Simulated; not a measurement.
# NiAs2O6: magnetic states

The task, for NiAs2O6: find which magnetic order is lowest.

Computed with an electronic-structure code (DFT PBE, scalar-relativistic, plane waves, PAW for the base; runs at other levels say so in their headings and inputs, unless a step's input says otherwise).

## Step 1: The structure to begin with

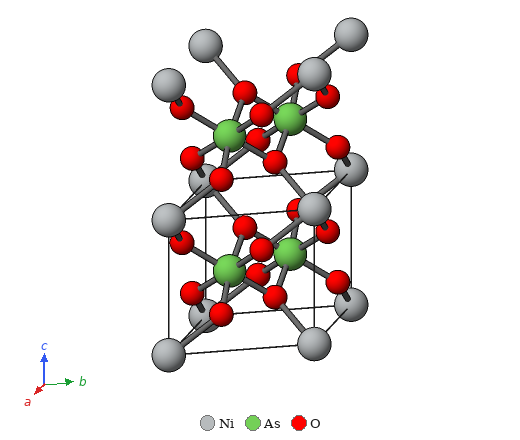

The starting structure, seen slightly off an axis (nickel light grey, arsenic green, oxygen red). 1×1×2 cells are drawn. Atoms on the faces are drawn again on the opposite ones.

Coordinates:

```
Ni As O
1.0
     4.77613    0.00000    0.00000
    -2.38806    4.13625    0.00000
     0.00000    0.00000    4.42010
Ni As O
1 2 6
Direct
  0.00000 0.00000 0.00000
  0.33333 0.66667 0.50000
  0.66667 0.33333 0.50000
  0.36123 0.36123 0.72796
  0.63877 0.00000 0.72796
  0.00000 0.63877 0.72796
  0.36123 0.00000 0.27204
  0.00000 0.36123 0.27204
  0.63877 0.63877 0.27204
```

The structure comes from the Materials Project (structure only); it is used as listed.

## Step 2: The base input

Contents of input.yaml:

```yaml
crystal:
  lattice:
    - [4.7761260733, 0.0, 0.0]
    - [-2.3880630366, 4.1362465111, 0.0]
    - [0.0, 0.0, 4.42010369]
  atoms:
    - { symbol: Ni, position: [0.0, 0.0, 0.0], spin: 1.79 }
    - { symbol: As, position: [0.33333333, 0.66666667, 0.5] }
    - { symbol: As, position: [0.66666667, 0.33333333, 0.5] }
    - { symbol: O, position: [0.36122723, 0.36122723, 0.72796343] }
    - { symbol: O, position: [0.63877277, 0.0, 0.72796343] }
    - { symbol: O, position: [0.0, 0.63877277, 0.72796343] }
    - { symbol: O, position: [0.36122723, 0.0, 0.27203657] }
    - { symbol: O, position: [0.0, 0.36122723, 0.27203657] }
    - { symbol: O, position: [0.63877277, 0.63877277, 0.27203657] }
basis:
  ecutwfc: 420
kpoints:
  mp_grid: { grid: [6, 6, 6] }
hamiltonian:
  xc: pbe
scf:
  occupations: { method: gaussian, width: 0.02 }
output:
  forces: true
  stress: true
  eigenvalues: true
  populations: true
magnetization:
  spin_polarized: true
```

It was run beforehand and gave: -2105.6668 eV/atom at zero smearing, pressure 9.10 GPa, largest force 0.483 eV/Å, gap on the mesh 1.28 eV, site moments Ni +1.62, O +0.05 (×6) μB, in 12 SCF cycles and 11 s.

## Step 3: Relaxation, start: no spin polarisation

Edit input.yaml of step 2 so:

```diff
@@ -6,5 +6,5 @@
   atoms:
-    - { symbol: Ni, position: [0.0, 0.0, 0.0], spin: 1.79 }
-    - { symbol: As, position: [0.33333333, 0.66666667, 0.5] }
-    - { symbol: As, position: [0.66666667, 0.33333333, 0.5] }
+    - { symbol: Ni, position: [0.0, 0.0, 0.0] }
+    - { symbol: As, position: [0.3333333333, 0.6666666667, 0.5] }
+    - { symbol: As, position: [0.6666666667, 0.3333333333, 0.5] }
     - { symbol: O, position: [0.36122723, 0.36122723, 0.72796343] }
@@ -27,4 +27,10 @@
   eigenvalues: true
-  populations: true
-magnetization:
-  spin_polarized: true
+  write_density: true
+  write_potential: true
+  elf: true
+  volumetric_format: npy
+relax:
+  adjacent_minimum: "off"
+  f_tol: 0.01
+  max_steps: 60
+  cell: { stress_tol: 0.05 }
```

Command:

```
$ dft run input.yaml --threads 2 --pin off --max-ram 5120MiB --backend cpu --events-out ev --progress --plain --runs-dir out
```

Standard output:

```text
Warning: RAYON_NUM_THREADS=2 ignored (pool sized by the plan → 2); use --threads N
Engine: dft, x86_64-unknown-linux-gnu
Pseudopotentials: kind: paw
Pseudopotential: Ni, paw, valence charge 18, recommended cutoff 420 eV (normal), Ni.paw
Pseudopotential: As, paw, valence charge 15, recommended cutoff 420 eV (normal), As.paw
Pseudopotential: O, paw, valence charge 6, recommended cutoff 420 eV (normal), O.paw
Functional definition: PBE
  parameter kappa = 0.804
  parameter beta = 0.06672455060314922
  exchange = pbe_x(kappa = kappa, mu = beta*pi^2/3)
  correlation = pbe_c(beta = beta)
Crystal: 9 atoms, lattice volume = 87.320 Å³
Basis set: ecut = 420 eV, 1701 PW (Γ), exchange–correlation on 64×64×60 points (8 copies of the dense FFT grid, shifted against one another)
Bands: 51, of which v1, the nominal top of the filled ones, is band 42 counted from 1 (41 counted from 0)
Symmetry: 12 space group operations
Space group: P-31m (ITA 162), of the structure as read, at distance tolerance 4.4e-5 Å
k-points: 34 of 216
Non-local potential: Ni, projectors of the file, l = 0: 3, l = 1: 2, l = 2: 3, l = 3: 1
Non-local potential: As, projectors of the file, l = 0: 2, l = 1: 2, l = 2: 3, l = 3: 1
Non-local potential: O, projectors of the file, l = 0: 2, l = 1: 2, l = 2: 1
PAW form: soft (Blöchl's): semilocal exchange-correlation on the pseudo side does not see the compensation charge
PAW one-centre angular grid: Ni, 590 points (default); XC on 64 Gauss nodes
PAW one-centre angular grid: As, 590 points (default); XC on 64 Gauss nodes
PAW one-centre angular grid: O, 110 points (default); XC on 64 Gauss nodes
Initial density: superposition of atomic densities (neutral atoms: chi_scale 0, normalization atom), corrected by the library's trained network
Initial wavefunctions: pseudopotential atomic-orbital guess
Functional: x = pbe(κ = 0.804, μ = 0.2195149727645171), c = pbe(β = 0.06672455060314922)
SCF iter   1: F=—  HF=-18950.104019 eV  |F-HF|=—  |Δ(HF+E_count)|=         —  Δρ=1.05e-2  dr2=5.83e-2  ethr=1.77e-3  ⟨swp⟩=6.2  Hψ=6441  notcnv=0  defer=5
preconditioner: auto → LDOS  [insulator: Δε(μ)=0.026 eV  Ē_g=14.137 eV  σ=0.020 eV  W_gap=0.63  n_scr=26 (ndim 8)  ℏωp=29.7 eV  f_vac=0.037  D(μ)=6.12/eV (n_scr^D=70)  ε∞_Penn≈5.4  β→1.0]
SCF iter   2: F=—  HF=-18950.102766 eV  |F-HF|=—  |Δ(HF+E_count)|=   1.25e-3  Δρ=7.63e-3  dr2=3.05e-2  ethr=6.94e-5  ⟨swp⟩=2.0  Hψ=2614  notcnv=0  defer=114
SCF iter   3: F=—  HF=-18950.101151 eV  |F-HF|=—  |Δ(HF+E_count)|=   1.62e-3  Δρ=6.32e-3  dr2=2.96e-2  ethr=3.63e-5  ⟨swp⟩=2.0  Hψ=2002  notcnv=0  defer=117
SCF iter   4: F=—  HF=-18950.097700 eV  |F-HF|=—  |Δ(HF+E_count)|=   3.45e-3  Δρ=2.54e-3  dr2=5.31e-3  ethr=3.53e-5  ⟨swp⟩=2.0  Hψ=1928  notcnv=0  defer=117
SCF iter   5: F=—  HF=-18950.097478 eV  |F-HF|=—  |Δ(HF+E_count)|=   2.22e-4  Δρ=1.21e-3  dr2=7.29e-4  ethr=6.33e-6  ⟨swp⟩=2.0  Hψ=2420  notcnv=0  defer=117
SCF iter   6: F=—  HF=-18950.097340 eV  |F-HF|=—  |Δ(HF+E_count)|=   1.37e-4  Δρ=1.67e-4  dr2=9.03e-6  ethr=8.68e-7  ⟨swp⟩=2.0  Hψ=3133  notcnv=0  defer=117
SCF iter   7: F=—  HF=-18950.097301 eV  |F-HF|=—  |Δ(HF+E_count)|=   3.94e-5  Δρ=5.00e-5  dr2=1.36e-6  ethr=1.07e-8  ⟨swp⟩=2.0  Hψ=3178  notcnv=0  defer=117
SCF iter   8: F=-18950.097301 eV  HF=-18950.097301 eV  |F-HF|=4.07e-9  |Δ(HF+E_count)|=   1.23e-7  Δρ=9.49e-6  dr2=4.38e-8  ethr=1.19e-10  ⟨swp⟩=12.1  Hψ=12713  notcnv=0
SCF 1 converged in 8 iterations: F = -18950.097301 eV  dr2 = 4.38e-8
relax step   1: F+E_penalty+E_count = -18950.09730125 eV  Δ(F+E_penalty+E_count) = +0.000e0 eV  max|allowed force component| = 4.773e-1 eV/Å  Δτ_max = 0.0000 Å  P = +9.120 GPa  Ω = 87.320 Å³  (8 SCF iters, dr2 threshold 1.00e-7 eV, accepted)
[... from here on, the SCF cycles and remarks between the steps are left out ...]
relax step   2: F+E_penalty+E_count = -18950.17162299 eV  Δ(F+E_penalty+E_count) = -7.432e-2 eV  max|allowed force component| = 3.369e-1 eV/Å  Δτ_max = 0.0096 Å  P = +4.092 GPa  Ω = 89.157 Å³  energy of the carried Pulay correction = -9.373e-3 eV  (8 SCF iters, dr2 threshold 9.00e-7 eV, accepted)
relax step   3: F+E_penalty+E_count = -18950.19434969 eV  Δ(F+E_penalty+E_count) = -2.273e-2 eV  max|allowed force component| = 5.955e-2 eV/Å  Δτ_max = 0.0100 Å  P = +0.129 GPa  Ω = 90.362 Å³  energy of the carried Pulay correction = -1.542e-2 eV  (7 SCF iters, dr2 threshold 9.00e-7 eV, accepted)
relax step   4: F+E_penalty+E_count = -18950.19468350 eV  Δ(F+E_penalty+E_count) = -3.338e-4 eV  max|allowed force component| = 1.907e-2 eV/Å  Δτ_max = 0.0027 Å  P = -0.128 GPa  Ω = 90.426 Å³  energy of the carried Pulay correction = -1.574e-2 eV  (7 SCF iters, dr2 threshold 2.22e-7 eV, accepted)
relax step   5: F+E_penalty+E_count = -18950.19561936 eV  Δ(F+E_penalty+E_count) = -9.359e-4 eV  max|allowed force component| = 1.865e-3 eV/Å  Δτ_max = 0.0020 Å  P = +0.009 GPa  Ω = 90.281 Å³  energy of the carried Pulay correction = -1.502e-2 eV  (7 SCF iters, dr2 threshold 1.04e-7 eV, accepted)
relax step   6: F+E_penalty+E_count = -18950.21371225 eV  Δ(F+E_penalty+E_count) = -1.809e-2 eV  max|allowed force component| = 1.152e-3 eV/Å  Δτ_max = 0.0000 Å  P = +0.344 GPa  Ω = 90.281 Å³  stress off target by 3.72e-1 GPa  SCF on the basis re-selected at this cell (its energy is not comparable with the rows above)  (8 SCF iters)
relax step   7: F+E_penalty+E_count = -18950.21294855 eV  Δ(F+E_penalty+E_count) = +7.637e-4 eV  max|allowed force component| = 3.449e-3 eV/Å  Δτ_max = 0.0010 Å  P = +0.011 GPa  Ω = 90.474 Å³  energy of the carried Pulay correction = -9.702e-4 eV  (6 SCF iters, dr2 threshold 3.47e-7 eV, accepted)
relax step   8: F+E_penalty+E_count = -18950.21291290 eV  Δ(F+E_penalty+E_count) = +3.565e-5 eV  max|allowed force component| = 3.668e-5 eV/Å  Δτ_max = 0.0001 Å  P = +0.001 GPa  Ω = 90.481 Å³  energy of the carried Pulay correction = -1.011e-3 eV  (6 SCF iters, dr2 threshold 9.55e-9 eV, accepted)
relax step   9: F+E_penalty+E_count = -18950.21384690 eV  Δ(F+E_penalty+E_count) = -9.340e-4 eV  max|allowed force component| = 1.284e-5 eV/Å  Δτ_max = 0.0000 Å  P = +0.010 GPa  Ω = 90.481 Å³  stress off target by 1.35e-2 GPa  SCF on the basis re-selected at this cell (its energy is not comparable with the rows above)  (7 SCF iters)
basis re-selected at this cell: Δ(F+E_penalty+E_count) = -9.340e-4 eV, ΔP = +0.009 GPa vs the last step (what re-selecting the basis moved, of the pressure what is left beyond the Pulay correction that the steps carried, after the strain that the cell walked since its last selection, with what the two solves' SCF thresholds leave and, on support functions, any second-order correction that the steps lacked; it is no measure of the basis error at this ecutwfc). This SCF's stress stands 1.35e-2 GPa from its target on what of the cell is left free (relax.cell.stress_tol is 5.00e-2 GPa) and its largest allowed force component is 1.28e-5 eV/Å (relax.f_tol is 1.00e-2 eV/Å): within both
SCF converged after 7 iterations
Free energy (F): -18950.213847 eV
Harris-Foulkes:  -18950.213847 eV  (|F-HF|=1.82e-11)
Internal energy: -18950.212755 eV  (E = F + TS)
E sigma→0 (E₀):  -18950.213301 eV
Entropy (-TS):   -0.001092 eV (-0.121 meV/atom)
Fermi energy:    10.582366 eV
--- Per-component energies (eV) ---
  E_band       = -885.237465
  E_kinetic    = 1536.417077
  E_local      = -9533.943689  (includes V_loc(G=0)·N_el)
  E_nonlocal   = -394.193183
  E_hartree    = 4319.835495
  E_xc         = -679.308760
  E_vxc        = -825.265647  (∫ρ·V_xc dr)
  E_paw        = -6268.208983  (= ΣΔE_a)
  E_vpaw       = -307.937780  (= ΣTr[D̂ρ^β])
  E_aug_tail   = 0.014979  (compensation charges beyond the density's cutoff)
  E_ewald      = -7930.825690
  E_smearing   = -0.001092  (= −TS)
  E_closure    = -0.000000  (closes the sum)
  Σ components = -18950.213847   (vs F -18950.213847, Δ=0.00e0)
--- Forces (eV/Å), atoms counted from 1 ---
  atom   1  Ni     0.00000000     0.00000000     0.00000000
  atom   2  As     0.00000000    -0.00000000     0.00000000
  atom   3  As    -0.00000000     0.00000000     0.00000000
  atom   4  O     -0.00000026    -0.00000045    -0.00001284
  atom   5  O      0.00000052     0.00000000    -0.00001284
  atom   6  O     -0.00000026     0.00000045    -0.00001284
  atom   7  O     -0.00000052    -0.00000000     0.00001284
  atom   8  O      0.00000026    -0.00000045     0.00001284
  atom   9  O      0.00000026     0.00000045     0.00001284
  max |Σ_I F_I| component: 1.15e-17 eV/Å
--- Stress (GPa, compression-positive) ---
        0.007716      -0.000000       0.000000
       -0.000000       0.007716       0.000000
       -0.000000       0.000000       0.013462
  P = ⅓ Tr σ = 0.0096 GPa (0.096 kbar)
--- Band table (eV; the first three rows and the last of 34) ---
  k-point 0: bands = ["-92.4350", "-52.8633", "-52.8633", "-52.7862", "-27.1591", "-27.1591", "-27.1443", "-27.1443", "-27.1065", "-27.0902", "-27.0902", "-27.0801", "-27.0801", "-27.0730", "-12.1185", "-8.8790", "-8.8790", "-8.6718", "-7.7978", "-7.7978", "-2.4802", "0.6746", "3.0012", "3.0012", "3.0990", "4.1840", "4.1840", "5.6249", "6.3005", "6.3726", "6.3726", "6.7753", "6.7753", "7.8214", "7.8214", "8.2430", "8.2430", "8.8357", "9.7313", "9.7601", "9.7601", "10.3949", "10.3949", "11.3888", "13.6222", "15.9852", "18.5577", "19.0503", "19.0503", "19.7795", "19.7795"]
[... 3 lines left out ...]
--- Relaxed structure (7 steps of the walk, 7 accepted, 2 SCFs on fresh bases) ---
  F+E_penalty+E_count = -18950.21384690 eV   max|allowed force component| = 1.284e-5 eV/Å   (the final SCF, on the basis selected at the relaxed cell)
  cell:  # Å, volume = 90.4811 Å³
    - [4.844959355539756, -2.928355271643745e-11, 1.0366879590331478e-33]
    - [-2.422479677744518, 4.195857882215152, -1.4161420878258684e-33]
    - [9.594110797702851e-34, -9.594110797702851e-34, 4.450889282675189]
  atoms:
    - { symbol: Ni, position: [-4.0674272786746654e-21, -4.6599508121003006e-20, 3.8156044089436924e-20] }
    - { symbol: As, position: [0.33333333333333337, 0.6666666666666667, 0.49999999999999983] }
    - { symbol: As, position: [0.6666666666666667, 0.3333333333333333, 0.49999999999999983] }
    - { symbol: O, position: [0.35799588426466883, 0.3579958842646689, 0.7293557881355051] }
    - { symbol: O, position: [0.6420041157353313, -2.1582829500711113e-19, 0.7293557881355051] }
    - { symbol: O, position: [5.551115123125783e-17, 0.6420041157353311, 0.7293557881355051] }
    - { symbol: O, position: [0.3579958842646689, 1.2262927903005172e-19, 0.2706442118644945] }
    - { symbol: O, position: [-2.2651341708947964e-35, 0.35799588426466883, 0.2706442118644945] }
    - { symbol: O, position: [0.6420041157353312, 0.6420041157353312, 0.2706442118644945] }
```

It took 36 s on 2 threads of AMD EPYC 7B13 (Zen 3), shared host; peak memory 0.55 GiB.

The steps of the relaxation:

```csv
step,E - E(step 1) (eV/cell),largest force component (eV/Å),pressure (GPa),volume (Å³)
1,0.0000,0.4773,9.12,87.32
2,-0.0743,0.3369,4.09,89.16
3,-0.0970,0.0595,0.13,90.36
4,-0.0974,0.0191,-0.13,90.43
5,-0.0983,0.0019,0.01,90.28
6,-0.1164,0.0012,0.34,90.28
7,-0.1156,0.0034,0.01,90.47
8,-0.1156,0.0000,0.00,90.48
9,-0.1165,0.0000,0.01,90.48
```

Step 1 is the start. Steps 6, 9 each repeat the geometry before them on a plane-wave basis chosen anew, so the energy can jump there without any move.

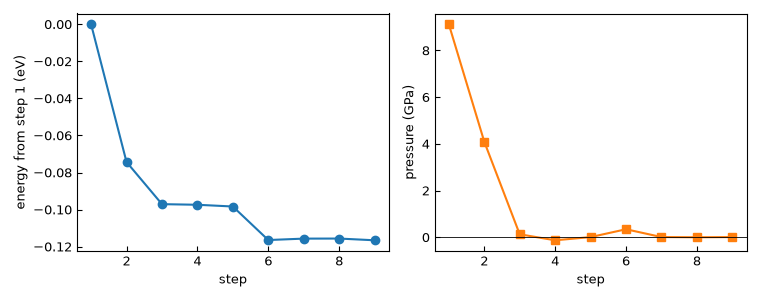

Energy and pressure along the relaxation.

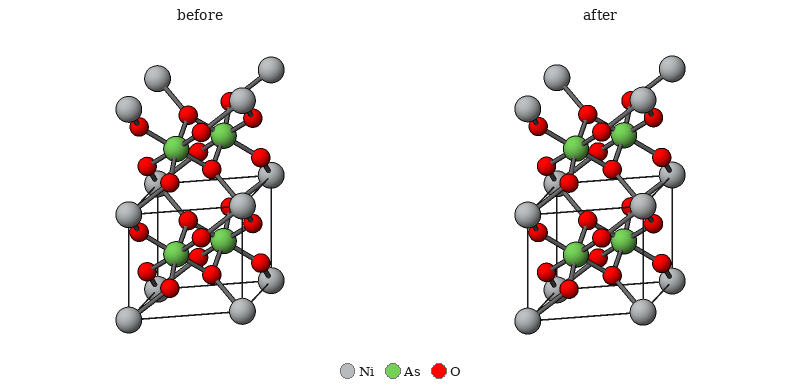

The structure before (left) and after (right) the relaxation, drawn at the same scale. The change is too small to see at this scale.

|  | before | after | change |
| --- | --- | --- | --- |
| a (Å) | 4.776 | 4.845 | +1.4 % |
| b (Å) | 4.776 | 4.845 | +1.4 % |
| c (Å) | 4.420 | 4.451 | +0.7 % |
| volume (Å³/atom) | 9.70 | 10.05 | +3.6 % |
| shortest distance (Å) | 1.832 | 1.863 | +1.7 % |
| space group (0.01 Å) | P-31m | P-31m | same |

The run keeps the 12 symmetry operations of the start, so it could not have lowered the symmetry.

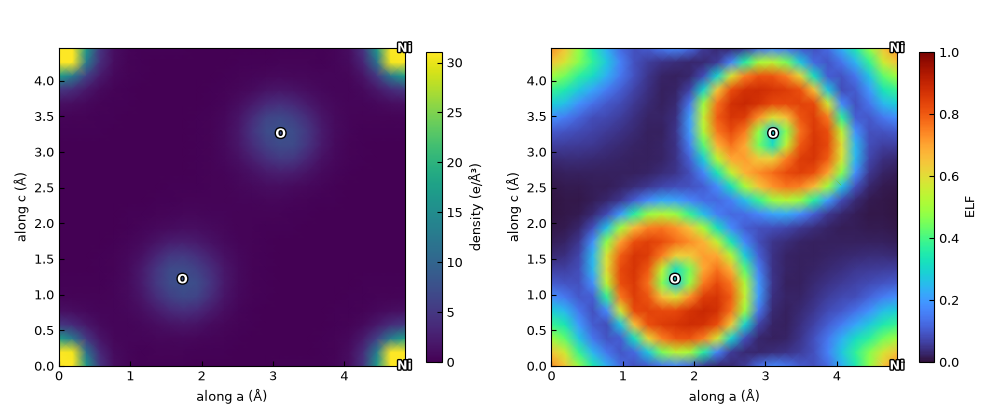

Density (left) and ELF (right) in a lattice plane of the grid's cell (edges 4.84 and 4.45 Å, at 0.000 of the third edge), which holds Ni and O. Only atoms in the plane are labelled; the density scale stops at 31.03 e/Å³. Both are smooth fields of the valence electrons: close to the nuclei they are not physical.

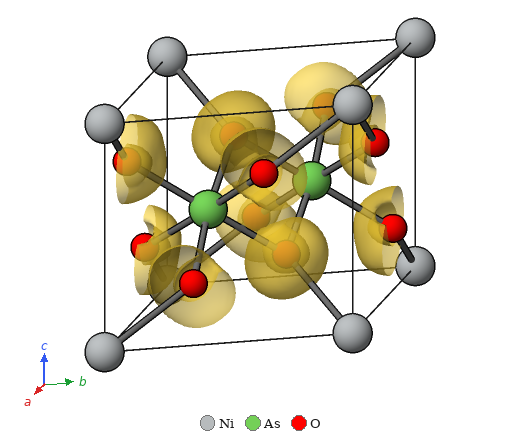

Surface of ELF = 0.75, drawn in one cell.

Maxima of ELF outside the ion cores: 0.89 beside O, off the lines to its neighbours, 0.6 Å from O; 0.81 on the O–As line, 0.6 Å from O.

This run gives -2105.5793 eV/atom at zero smearing, volume 10.05 Å³/atom and no gap on the mesh.

(Part 1 of 3 ends here.)
